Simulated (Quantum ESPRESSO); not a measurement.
# BaF2 (Frankdicksonite): zone-centre phonons

Aim: the zone-centre modes of BaF2 (Frankdicksonite).

Program: Quantum ESPRESSO 7.5. Level of theory: DFT PBE, scalar-relativistic, plane waves, GBRV ultrasoft pseudopotentials. Results are calculated unless marked as measured.

## (1) The structure

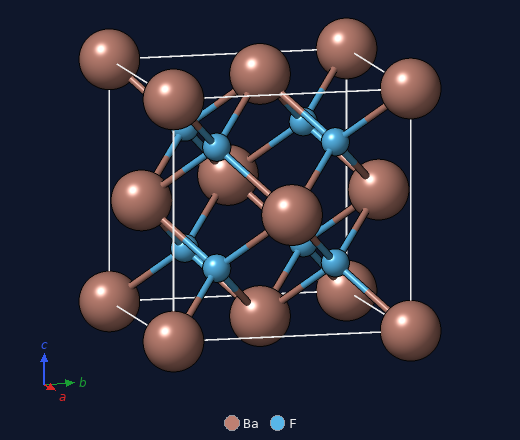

Start, viewed slightly off an axis; barium pink, fluorine blue. This picture shows the conventional cell, with its axes. Some periodic images of atoms are drawn too.

Structure file:

```
Ba F
1.0
    -3.10005    0.00000    3.10005
     0.00000    3.10005    3.10005
    -3.10005    3.10005    0.00000
Ba F
1 2
Direct
  0.00000 0.00000 0.00000
  0.75000 0.75000 0.75000
  0.25000 0.25000 0.25000
```

## (2) A probe with smearing

A cheap run with smearing and empty bands tells whether the crystal has a gap, which decides between fixed occupations and smearing later on.

probe.in reads:

```
&CONTROL
  calculation = 'scf'
  prefix      = 'x'
  outdir      = './tmp'
  pseudo_dir  = './pseudo'
  tprnfor     = .true.
  tstress     = .true.
  verbosity   = 'high'
/
&SYSTEM
  ibrav       = 2
  celldm(1)   = 11.71649095
  nat         = 3
  ntyp        = 2
  ecutwfc     = 55.0
  ecutrho     = 440.0
  occupations = 'smearing'
  smearing    = 'gaussian'
  degauss     = 0.01
/
&ELECTRONS
  conv_thr         = 1.0d-07
  mixing_beta      = 0.7
  electron_maxstep = 100
/
ATOMIC_SPECIES
 Ba    137.3270  Ba.upf
 F      18.9984  F.upf
ATOMIC_POSITIONS crystal
 Ba     0.000000000   0.000000000   0.000000000
 F      0.750000000   0.750000000   0.750000000
 F      0.250000000   0.250000000   0.250000000
K_POINTS automatic
 6 6 6 0 0 0
```

Run with:

```console
> OMP_NUM_THREADS=1 mpirun -n 4 pw.x -nk 4 -in probe.in > probe.out
```

The program printed:

```text
[banners, grids, parts of the stress and lines that vanish by symmetry left out]
Program PWSCF v.7.5
     bravais-lattice index     =            2
     lattice parameter (alat)  =      11.7165  a.u.
[...]
kinetic-energy cutoff     =      55.0000  Ry
     charge density cutoff     =     440.0000  Ry
     scf convergence threshold =      1.0E-07
[...]
Exchange-correlation=  SLA  PW   PBX  PBC
                           (   1   4   3   4   0   0   0)
[...]
48 Sym. Ops., with inversion, found
[...]
(     0          1          0      )
                  (     0          0          1      )
[...]
(  0.0000000  1.0000000  0.0000000 )
                  (  0.0000000  0.0000000  1.0000000 )
[...]
(     1          0         -1      )
                  (     0          0         -1      )
[...]
(     0          1         -1      )
                  (     0          1          0      )
[...]
( -1.0000000  0.0000000  0.0000000 )
                  (  0.0000000  1.0000000  0.0000000 )
[...]
number of k points=    16  Gaussian smearing, width (Ry)=  0.0100
[...]
End of self-consistent calculation
[...]
the Fermi energy is     7.1483 ev
!    total energy              =    -168.05167164 Ry
[...]
convergence has been achieved in   8 iterations
[...]
atom    1 type  1   force =     0.00000000    0.00000000    0.00000000
     atom    2 type  2   force =     0.00000000    0.00000000    0.00000000
     atom    3 type  2   force =     0.00000000    0.00000000    0.00000000
[...]
Total force =     0.000000     Total SCF correction =     0.000000
[...]
total   stress  (Ry/bohr**3)                   (kbar)     P=       19.67
[...]
XML data file, charge density, pseudopotentials, collected wavefunctions

   JOB DONE.
```

Run time: 6.5 s. Hardware: 4 MPI ranks of Arm Neoverse V2, shared host; 26 s of CPU time.

Read from the output:

```
volume per atom   : 19.86 Å³
pressure          : 1.967 GPa
gap on the k-mesh : 6.823 eV
```

A gap of 6.8 eV opens on this mesh, so the crystal is taken as an insulator; the start stands at 2.0 GPa.

## (3) Relaxation

The relaxation runs at a cutoff a fifth above that of the response, since stress converges more slowly with the basis than frequencies do. Forces and stress are brought to rest with tight thresholds.

relax.in reads:

```
&CONTROL
  calculation   = 'vc-relax'
  prefix        = 'x'
  outdir        = './tmp'
  pseudo_dir    = './pseudo'
  tprnfor       = .true.
  tstress       = .true.
  forc_conv_thr = 2.0d-05
  etot_conv_thr = 1.0d-07
  nstep         = 40
/
&SYSTEM
  ibrav       = 2
  celldm(1)   = 11.71649095
  nat         = 3
  ntyp        = 2
  ecutwfc     = 66
  ecutrho     = 528.0
  occupations = 'fixed'
  nbnd        = 14
/
&ELECTRONS
  conv_thr         = 1.0d-11
  mixing_beta      = 0.7
  electron_maxstep = 100
/
&IONS
/
&CELL
  press_conv_thr = 0.2
/
ATOMIC_SPECIES
 Ba    137.3270  Ba.upf
 F      18.9984  F.upf
ATOMIC_POSITIONS crystal
 Ba     0.000000000   0.000000000   0.000000000
 F      0.750000000   0.750000000   0.750000000
 F      0.250000000   0.250000000   0.250000000
K_POINTS automatic
 6 6 6 0 0 0
```

Run with:

```console
> OMP_NUM_THREADS=1 mpirun -n 4 pw.x -nk 4 -in relax.in > relax.out
```

The program printed:

```text
[banners, grids, parts of the stress and lines that vanish by symmetry left out]
[banner, memory and clock lines left out]
Program PWSCF v.7.5

[...]
kinetic-energy cutoff     =      66.0000  Ry
     charge density cutoff     =     528.0000  Ry
     scf convergence threshold =      1.0E-11
[...]
energy convergence thresh.=      1.0E-07
     force convergence thresh. =      2.0E-05
     press convergence thresh. =      2.0E-01
     Exchange-correlation=  SLA  PW   PBX  PBC
                           (   1   4   3   4   0   0   0)
[...]
48 Sym. Ops., with inversion, found
[...]
number of k points=    16
[...]
End of self-consistent calculation
[...]
highest occupied, lowest unoccupied level (ev):     3.1840   10.0072
!    total energy              =    -168.05179700 Ry
[...]
convergence has been achieved in  14 iterations
[...]
atom    1 type  1   force =     0.00000000    0.00000000    0.00000000
     atom    2 type  2   force =     0.00000000    0.00000000    0.00000000
     atom    3 type  2   force =     0.00000000    0.00000000    0.00000000
     Total force =     0.000000     Total SCF correction =     0.000000
[...]
total   stress  (Ry/bohr**3)                   (kbar)     P=       20.15
[...]
number of bfgs steps    =   0
[...]
CELL_PARAMETERS (alat= 11.71649095)
[...]
ATOMIC_POSITIONS (crystal)
Ba               0.0000000000        0.0000000000        0.0000000000
F                0.7500000000        0.7500000000        0.7500000000
F                0.2500000000        0.2500000000        0.2500000000
[...]
New effective cutoffs (rho, wfc):  524.12   65.53
[...]
End of self-consistent calculation
[...]
highest occupied, lowest unoccupied level (ev):     3.0907    9.8668
!    total energy              =    -168.05227471 Ry
[...]
convergence has been achieved in   6 iterations
[...]
atom    1 type  1   force =     0.00000000    0.00000000   -0.00000000
     atom    2 type  2   force =     0.00000000    0.00000000    0.00000000
     atom    3 type  2   force =     0.00000000    0.00000000    0.00000000
     Total force =     0.000000     Total SCF correction =     0.000000
[...]
total   stress  (Ry/bohr**3)                   (kbar)     P=       13.80
[...]
number of bfgs steps    =   1
[...]
CELL_PARAMETERS (alat= 11.71649095)
[...]
ATOMIC_POSITIONS (crystal)
Ba              -0.0000000000       -0.0000000000        0.0000000000
[...]
New effective cutoffs (rho, wfc):  520.21   65.05
[...]
End of self-consistent calculation
[...]
highest occupied, lowest unoccupied level (ev):     2.9900    9.7145
!    total energy              =    -168.05260127 Ry
[...]
convergence has been achieved in   9 iterations
[...]
atom    1 type  1   force =     0.00000000    0.00000000    0.00000000
     atom    2 type  2   force =     0.00000000    0.00000000    0.00000000
     atom    3 type  2   force =    -0.00000000   -0.00000000   -0.00000000
     Total force =     0.000000     Total SCF correction =     0.000000
[...]
total   stress  (Ry/bohr**3)                   (kbar)     P=        7.18
[...]
number of bfgs steps    =   2
[...]
CELL_PARAMETERS (alat= 11.71649095)
[...]
ATOMIC_POSITIONS (crystal)
[...]
New effective cutoffs (rho, wfc):  515.94   64.51
[...]
End of self-consistent calculation
[...]
highest occupied, lowest unoccupied level (ev):     2.8812    9.5492
!    total energy              =    -168.05272978 Ry
[...]
convergence has been achieved in  10 iterations
[...]
atom    1 type  1   force =     0.00000000    0.00000000    0.00000000
     atom    2 type  2   force =     0.00000000    0.00000000   -0.00000000
     atom    3 type  2   force =     0.00000000   -0.00000000   -0.00000000
     Total force =     0.000000     Total SCF correction =     0.000000
[...]
total   stress  (Ry/bohr**3)                   (kbar)     P=        0.30
[...]
number of bfgs steps    =   3
[...]
CELL_PARAMETERS (alat= 11.71649095)
[...]
ATOMIC_POSITIONS (crystal)
[...]
New effective cutoffs (rho, wfc):  515.75   64.49
[...]
End of self-consistent calculation
[...]
highest occupied, lowest unoccupied level (ev):     2.8764    9.5419
!    total energy              =    -168.05273002 Ry
[...]
convergence has been achieved in   7 iterations
[...]
atom    1 type  1   force =     0.00000000   -0.00000000   -0.00000000
     atom    2 type  2   force =     0.00000000   -0.00000000    0.00000000
     atom    3 type  2   force =    -0.00000000    0.00000000   -0.00000000
     Total force =     0.000000     Total SCF correction =     0.000000
[...]
total   stress  (Ry/bohr**3)                   (kbar)     P=        0.01
[...]
number of bfgs steps    =   4
[...]
small trust_radius: resetting bfgs history
[...]
CELL_PARAMETERS (alat= 11.71649095)
[...]
ATOMIC_POSITIONS (crystal)
[...]
New effective cutoffs (rho, wfc):  515.75   64.49
[...]
End of self-consistent calculation
[...]
highest occupied, lowest unoccupied level (ev):     2.8764    9.5418
!    total energy              =    -168.05273002 Ry
[...]
convergence has been achieved in   3 iterations
[...]
atom    1 type  1   force =    -0.00000000   -0.00000000    0.00000000
     atom    2 type  2   force =    -0.00000000    0.00000000    0.00000000
     atom    3 type  2   force =     0.00000000   -0.00000000   -0.00000000
     Total force =     0.000000     Total SCF correction =     0.000000
[...]
total   stress  (Ry/bohr**3)                   (kbar)     P=        0.01
[...]
bfgs converged in   6 scf cycles and   5 bfgs steps
[...]
End of BFGS Geometry Optimization
     Final enthalpy           =    -168.0527300215 Ry
     File ./tmp/x.bfgs deleted, as requested
[...]
CELL_PARAMETERS (alat= 11.71649095)
[...]
ATOMIC_POSITIONS (crystal)
[...]
F                0.7500000000        0.7500000000        0.7500000000
F                0.2500000000        0.2500000000        0.2500000000
[...]
Final scf calculation at the relaxed structure.
[...]
kinetic-energy cutoff     =      66.0000  Ry
     charge density cutoff     =     528.0000  Ry
     scf convergence threshold =      1.0E-13
[...]
press convergence thresh. =      2.0E-01
     Exchange-correlation=  SLA  PW   PBX  PBC
                           (   1   4   3   4   0   0   0)
[...]
48 Sym. Ops., with inversion, found
[...]
number of k points=    16
[...]
End of self-consistent calculation
[...]
highest occupied, lowest unoccupied level (ev):     2.8764    9.5419
!    total energy              =    -168.05273881 Ry
[...]
convergence has been achieved in  16 iterations
[...]
atom    1 type  1   force =    -0.00000000    0.00000000    0.00000000
     atom    2 type  2   force =    -0.00000000   -0.00000000   -0.00000000
     atom    3 type  2   force =    -0.00000000   -0.00000000    0.00000000
     Total force =     0.000000     Total SCF correction =     0.000000
[...]
total   stress  (Ry/bohr**3)                   (kbar)     P=        0.01
[...]
XML data file, charge density, pseudopotentials, collected wavefunctions
```

It took 61 s on 4 MPI ranks.

The steps of the relaxation:

```tsv
step	energy less that of the first step (eV)	largest force (eV/Å)	pressure (GPa)	volume (Å³)
1	0.0000	0.0000	2.01	59.58
2	-0.0065	0.0000	1.38	60.20
3	-0.0109	0.0000	0.72	60.88
4	-0.0127	0.0000	0.03	61.64
5	-0.0127	0.0000	0.00	61.67
6	-0.0127	0.0000	0.00	61.67
7	-0.0128	0.0000	0.00	61.67
```

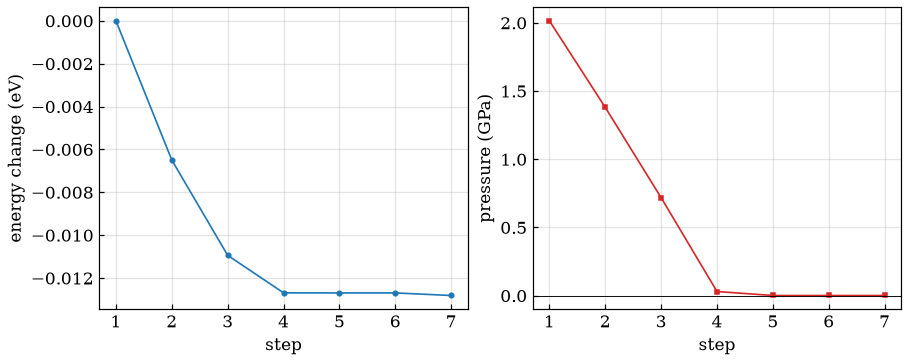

Energy and pressure along the relaxation.

```tsv
conventional cell, symmetrised	before	after	change
a (Å)	6.200	6.272	+1.2 %
b (Å)	6.200	6.272	+1.2 %
c (Å)	6.200	6.272	+1.2 %
volume (Å³/atom)	19.86	20.56	+3.5 %
```

Final coordinates:

```cif
data_structure
_symmetry_space_group_name_H-M 'P 1'
_symmetry_Int_Tables_number 1
_cell_length_a 4.4347
_cell_length_b 4.4347
_cell_length_c 4.4347
_cell_angle_alpha 60.000
_cell_angle_beta 60.000
_cell_angle_gamma 60.000
_cell_volume 61.67
loop_
_atom_site_label
_atom_site_type_symbol
_atom_site_fract_x
_atom_site_fract_y
_atom_site_fract_z
_atom_site_occupancy
Ba1 Ba 0.00000 0.00000 0.00000 1
F2 F 0.75000 0.75000 0.75000 1
F3 F 0.25000 0.25000 0.25000 1
```

The last row of the table of steps is pw.x's closing run on a basis chosen anew for the final cell, so its energy can jump.

This step gave:

| Item | Value |
| --- | --- |
| volume per atom | 20.56 Å³ |
| pressure | 0.001 GPa |
| gap on the k-mesh | 6.665 eV |

The volume changes by +3.5 % from the cell with which this run began.

## (4) Ground state

The response is built on this ground state, so it is converged far tighter than an energy would need. With a gap, occupations are fixed, which also allows the response to an electric field.

scf.in reads:

```
&CONTROL
  calculation = 'scf'
  prefix      = 'x'
  outdir      = './tmp'
  pseudo_dir  = './pseudo'
  tprnfor     = .true.
  tstress     = .true.
/
&SYSTEM
  ibrav       = 2
  celldm(1)   = 11.8516264
  nat         = 3
  ntyp        = 2
  ecutwfc     = 55.0
  ecutrho     = 440.0
  occupations = 'fixed'
  nbnd        = 14
/
&ELECTRONS
  conv_thr         = 1.0d-12
  mixing_beta      = 0.7
  electron_maxstep = 100
/
ATOMIC_SPECIES
 Ba    137.3270  Ba.upf
 F      18.9984  F.upf
ATOMIC_POSITIONS crystal
 Ba     0.000000000   0.000000000   0.000000000
 F      0.750000000   0.750000000   0.750000000
 F      0.250000000   0.250000000   0.250000000
K_POINTS automatic
 8 8 8 0 0 0
```

Run with:

```console
> OMP_NUM_THREADS=1 mpirun -n 4 pw.x -nk 4 -in scf.in > scf.out
```

The program printed:

```text
[banners, grids, parts of the stress and lines that vanish by symmetry left out]
[banner, memory and clock lines left out]
Program PWSCF v.7.5

[...]
kinetic-energy cutoff     =      55.0000  Ry
     charge density cutoff     =     440.0000  Ry
     scf convergence threshold =      1.0E-12
[...]
Exchange-correlation=  SLA  PW   PBX  PBC
                           (   1   4   3   4   0   0   0)
[...]
48 Sym. Ops., with inversion, found
[...]
number of k points=    29
[...]
End of self-consistent calculation
[...]
highest occupied, lowest unoccupied level (ev):     2.8871    9.5416
!    total energy              =    -168.05261147 Ry
[...]
convergence has been achieved in  17 iterations
[...]
atom    1 type  1   force =     0.00000000    0.00000000    0.00000000
     atom    2 type  2   force =     0.00000000   -0.00000000    0.00000000
     atom    3 type  2   force =    -0.00000000    0.00000000   -0.00000000
     Total force =     0.000000     Total SCF correction =     0.000000
[...]
total   stress  (Ry/bohr**3)                   (kbar)     P=       -0.18
[...]
XML data file, charge density, pseudopotentials, collected wavefunctions
```

It took 14 s on 4 MPI ranks; 57 s of CPU time.

This step gave:

```yaml
pressure: -0.018 GPa
gap_on_the_k_mesh: 6.655 eV
```

The cell stands at -0.018 GPa, close enough for phonons.

(Continued in part 2 of 5.)

[Host names and launcher messages were left out of these logs when they were recorded.]

[Logs are printed without paths, hosts, clocks, repeated set-up lines and the standing remarks that a program may print on its own settings, such as how far it seeks lower states.]

[Hosts, paths, dates, database ids (printed as entryN), source tags and the programs' standing remarks are cut or masked in the printed files.]
